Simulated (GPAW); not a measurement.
# Energy-loss spectra of NaC at finite momentum

What would EELS show for NaC at finite q? The cell comes from an older database entry, whose edges can differ from later determinations, mostly by under a per cent.

Program: GPAW 26.7.0. Level of theory: DFT, RPBE, plane-wave PAW (GPAW data sets), scalar-relativistic, RPA, finite momentum transfer. Results are calculated unless marked as measured.

## (1) The starting structure

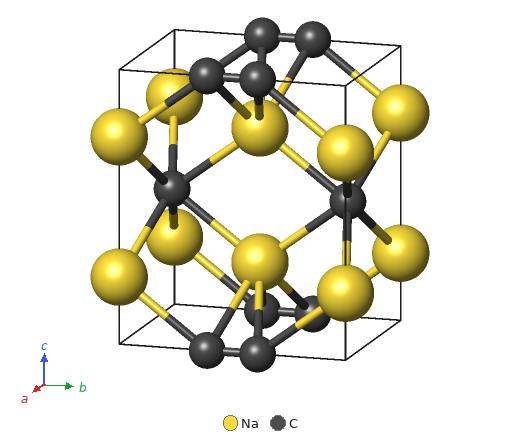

The starting structure, seen slightly off an axis (sodium yellow, carbon dark grey). This picture shows the conventional cell, with its axes. Some periodic images of atoms are drawn too.

Coordinates:

```
Na C
1.0
    -2.09465    2.69310    3.20035
     2.09465   -2.69310    3.20035
     2.09465    2.69310   -3.20035
Na C
2 2
Direct
  0.24460 0.24460 0.00000
  0.75540 0.75540 0.00000
  0.38860 0.00000 0.38860
  0.61140 0.00000 0.61140
```

## (2) Ground state

The self-consistent density comes first; it also tells whether there is a gap, which decides the occupations and the need for a Drude term.

This step: DFT, RPBE, plane-wave PAW (GPAW data sets), scalar-relativistic, ground state (GPAW 26.7.0).

The input, gs.py:

```python
from ase import Atoms
from ase.dft.bandgap import bandgap
from gpaw import GPAW, PW, FermiDirac

atoms = Atoms(['Na', 'Na', 'C', 'C'],
              cell=[[-2.09465000, 2.69310000, 3.20035000],
                    [2.09465000, -2.69310000, 3.20035000],
                    [2.09465000, 2.69310000, -3.20035000]],
              scaled_positions=[[0.24460000, 0.24460000, 0.00000000],
                                [0.75540000, 0.75540000, 0.00000000],
                                [0.38860000, 0.00000000, 0.38860000],
                                [0.61140000, 0.00000000, 0.61140000]],
              pbc=[True, True, True])
atoms.calc = GPAW(mode=PW(500), xc='RPBE', kpts={'size': (7, 7, 7), 'gamma': True},
                  occupations=FermiDirac(0.05), maxiter=150, txt='gs.txt')
print('energy (eV)', atoms.get_potential_energy())
print('Fermi level (eV)', atoms.calc.get_fermi_level())
print('valence electrons', atoms.calc.get_number_of_electrons())
print('gap (eV)', bandgap(atoms.calc, output=None)[0])
print('direct gap (eV)', bandgap(atoms.calc, direct=True, output=None)[0])
atoms.calc.write('gs.gpw')
```

Launch:

```sh
OMP_NUM_THREADS=1 python gs.py
```

Numbers of over 12 decimals in the logs are rounded to 6 here.

The program printed:

```text
__  _  _
 | _ |_)|_||  |
 |__||  | ||/\| - 26.7.0

Versions:
  Python: 3.12.14
  ASE:    3.29.0
  Numpy:  2.5.5
  Scipy:  1.18.1
  Libxc:  7.0.0

Input parameters:
  mode=PW(ecut=500.0),
  kpts=MonkhorstPack(size=(7, 7, 7), gamma=True),
  maxiter=150,
  occupations=Occupations(name='fermi-dirac', width=0.05, fixmagmom=False),
  xc=XC(name='RPBE')

Diagonalizing LCAO Hamiltonian
Converting LCAO to pw mode

       Na

[...]
|         16 |        10.878 |     0.000 |
|         17 |        11.365 |     0.000 |

Gap: 3.953 eV
Transition (v -> c):
  (s=0, k=22, n=10, [0.29, 0.29, 0.29]) -> (s=0, k=26, n=11, [0.43, -0.43, 0.00])
Direct/indirect transitions are different
Direct gap: 3.990 eV
Transition at: (s=0, k=26, n=10, [0.43, -0.43, 0.00])

--- standard output ---
energy (eV) -19.084250
Fermi level (eV) 1.723700
valence electrons 22.0
gap (eV) 3.952506
direct gap (eV) 3.990265
[key lines of the parts left out:]
Converged in 9 steps
Free energy:     -19.084250
dipole moment: (-12.210812, 5.703751, -6.778072)  # |e|*Ang
```

It took 31 s on 1 thread of Arm Neoverse V2, shared host; peak memory 0.2 GiB.

Numbers from this step:

| Item | Value |
| --- | --- |
| energy | -19.08 eV |
| Fermi energy | 1.724 eV |
| gap on the k-mesh | 3.953 eV |
| direct gap on the mesh | 3.990 eV |
| electrons | 22 |

There is a gap, 3.95 eV on this mesh (points off the mesh can give less).

## (3) Bands for the response

At the fixed density, many empty bands are solved on the mesh of the response, since the spectrum sums over them.

This step: DFT, RPBE, plane-wave PAW (GPAW data sets), scalar-relativistic, bands at fixed density (GPAW 26.7.0).

The input, nscf.py:

```python
from ase.dft.bandgap import bandgap
from gpaw import GPAW, FermiDirac

calc = GPAW('gs.gpw').fixed_density(kpts={'size': (8, 8, 8), 'gamma': True}, nbands=52, convergence={'bands': 46},
                                    occupations=FermiDirac(0.001), txt='nscf.txt')
print('gap (eV)', bandgap(calc, output=None)[0])
print('direct gap (eV)', bandgap(calc, direct=True, output=None)[0])
print('top band over the Fermi level (eV)', min(calc.get_eigenvalues(kpt=k)[45] for k in range(len(calc.get_ibz_k_points()))) - calc.get_fermi_level())
calc.write('full.gpw', mode='all')
```

Launch:

```sh
OMP_NUM_THREADS=1 python nscf.py
```

The program printed:

```text
Diagonalizing LCAO Hamiltonian
Converting LCAO to pw mode
convergence criteria:
- Maximum integral of absolute [eigenst]ate change: 4e-08 eV^2 / valence electron
maximum number of iterations: 150

SCF iterations
|iter     |      energy | eigst |  dens |
|iter:   1||             | +3.56 |       |
|iter:   2||             | +2.22 |       |
|iter:   3||             | +1.15 |       |
[...]
|iter:  11||             | -6.75 |       |
|iter:  12||             | -7.35 |       |
|iter:  13||             | -7.86c|       |
SCF steps: 13
  __  _  _
 | _ |_)|_||  |
 |__||  | ||/\| - 26.7.0

Versions:
  Python: 3.12.14
  ASE:    3.29.0
  Numpy:  2.5.5
  Scipy:  1.18.1
  Libxc:  7.0.0

Input parameters:
  mode=PW(ecut=500.0),
  convergence={'bands': 46},
  gpts=array([25, 25, 25]),
  kpts=MonkhorstPack(size=(8, 8, 8), gamma=True),
  maxiter=150,
  nbands=52,
  occupations=Occupations(name='fermi-dirac', width=0.001, fixmagmom=False),
  parallel={},
  xc=XC(name='RPBE')

--- standard output ---
gap (eV) 3.822602
direct gap (eV) 3.852159
top band over the Fermi level (eV) 31.021971
```

The job ended after 2.8 min (1 thread; peak memory 0.34 GiB).

This step gave:

* gap on the k-mesh: 3.823 eV
* direct gap on the mesh: 3.852 eV

## (4) Loss at finite momentum

The inverse dielectric function at finite momentum is what electrons and inelastic X-rays measure.

This step: DFT, RPBE, plane-wave PAW (GPAW data sets), scalar-relativistic, RPA, finite momentum transfer (GPAW 26.7.0).

The input, eels.py:

```python
import numpy as np
from gpaw.response.df import DielectricFunction

df = DielectricFunction('full.gpw', frequencies={'type': 'nonlinear', 'domega0': 0.03, 'omega2': 8},
                        ecut=30,
                        eta=0.15,
                        nbands=46,
                        txt='df.txt')
for i, q_c in enumerate([[0.0000000000, 0.1250000000, 0.0000000000], [0.0000000000, 0.2500000000, 0.0000000000], [0.0000000000, 0.5000000000, 0.0000000000]]):
    df.get_eels_spectrum(xc='RPA', q_c=np.array(q_c), filename=f'eels_{i}.csv')
```

Launch:

```sh
OMP_NUM_THREADS=1 python eels.py
```

The program printed:

```text
Using integrator: PointIntegrator
NonLinearFrequencyDescriptor(from 0.000 to 58.501 eV, 485 points)
Nonperiodic BCs:  [False False False]
Using integrator: PointIntegrator
NonLinearFrequencyDescriptor(from 0.000 to 58.501 eV, 485 points)
Nonperiodic BCs:  [False False False]

Calculating chi0 body with:
    Ground state adapter containing:
    Number of spins: 1
    Number of kpoints: 512
    Number of irreducible kpoints: 95
    Number of completely occupied states: 11
    Number of partially occupied states: 11

    Linear response parametrization:
    q_c: [0.0, 0.125, 0.0]
    Number of frequency points: 485
    Planewave cutoff: 30.0
    Number of bands: 46
    Number of planewaves: 23
    Broadening (eta): 0.15

Integrating chi0 body.

Symmetries of q_c:
    Direct symmetries (Uq -> q): 2
    Indirect symmetries (TUq -> q): 0
In total 2 allowed symmetries.

288 groups of equivalent kpoints. 43.75% reduction.

Integral kind: spectral function
```

The job ended after 63 s (1 thread; peak memory 0.23 GiB).

This step gave:

| Item | Value |
| --- | --- |
| centre of weight of the strongest loss peak in the window | 13.13 eV |

The loss function −Im 1/ε(q,E) has structure finer than the step of the table below, so its rows give means over 2 eV, whole bins alone (the curve runs from 0 to 29.9 eV). Peaks (eV: height): q = 0.22 Å⁻¹ 13.2: 1.23, 22.9: 0.515; q = 0.45 Å⁻¹ 13.1: 0.997, 20.7: 0.544; q = 0.90 Å⁻¹ 12.9: 0.634, 14.6: 0.634, 20.6: 0.587.

The momentum lies along (0.84, 0.00, 0.55); sum at mesh points, not converged in k. Table of loss function −Im 1/ε(q,E) by energy loss; means over each step:

| energy loss (eV) | q = 0.22 Å⁻¹ | q = 0.45 Å⁻¹ | q = 0.90 Å⁻¹ |
| --- | --- | --- | --- |
| 2 | 0.00241 | 0.00222 | 0.00166 |
| 4 | 0.0140 | 0.0123 | 0.00810 |
| 6 | 0.108 | 0.0949 | 0.0616 |
| 8 | 0.252 | 0.247 | 0.205 |
| 10 | 0.468 | 0.442 | 0.348 |
| 12 | 0.812 | 0.738 | 0.496 |
| 14 | 0.958 | 0.860 | 0.579 |
| 16 | 0.501 | 0.482 | 0.401 |
| 18 | 0.363 | 0.392 | 0.413 |
| 20 | 0.479 | 0.513 | 0.550 |
| 22 | 0.478 | 0.479 | 0.502 |
| 24 | 0.394 | 0.392 | 0.412 |
| 26 | 0.239 | 0.239 | 0.256 |
| 28 | 0.228 | 0.232 | 0.256 |

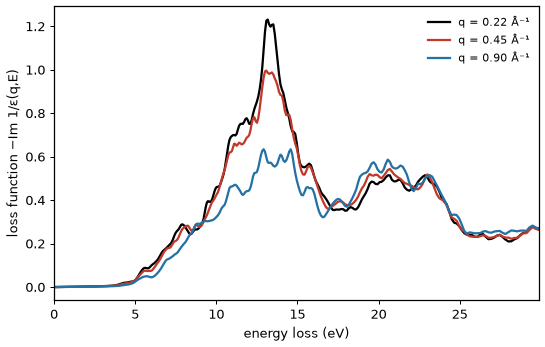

Loss function −Im 1/ε(q,E), plotted against energy loss.

## (5) Summary of results

- centre of weight of the strongest loss peak in the window (loss at finite momentum, q = 0.22 per Å): 13.1 eV

At q = 0.22 Å⁻¹ the loss function has distinct maxima near 13.1 eV, 20.6 eV and 22.9 eV. Heights and fine structure depend on the k-mesh and the broadening typed. The window ends at 30 eV, and stronger loss can lie above it. Excitons are missing, and the RPBE gap sets the onset of loss too low as a rule.

[Machine, clock and banner lines and Python warnings are left out of the logs.]

[Logs are printed without paths, hosts, clocks, repeated set-up lines and the standing remarks that a program may print on its own settings, such as how far it seeks lower states.]

[Hosts, paths, dates, database ids (printed as entryN), source tags and the programs' standing remarks are cut or masked in the printed files.]
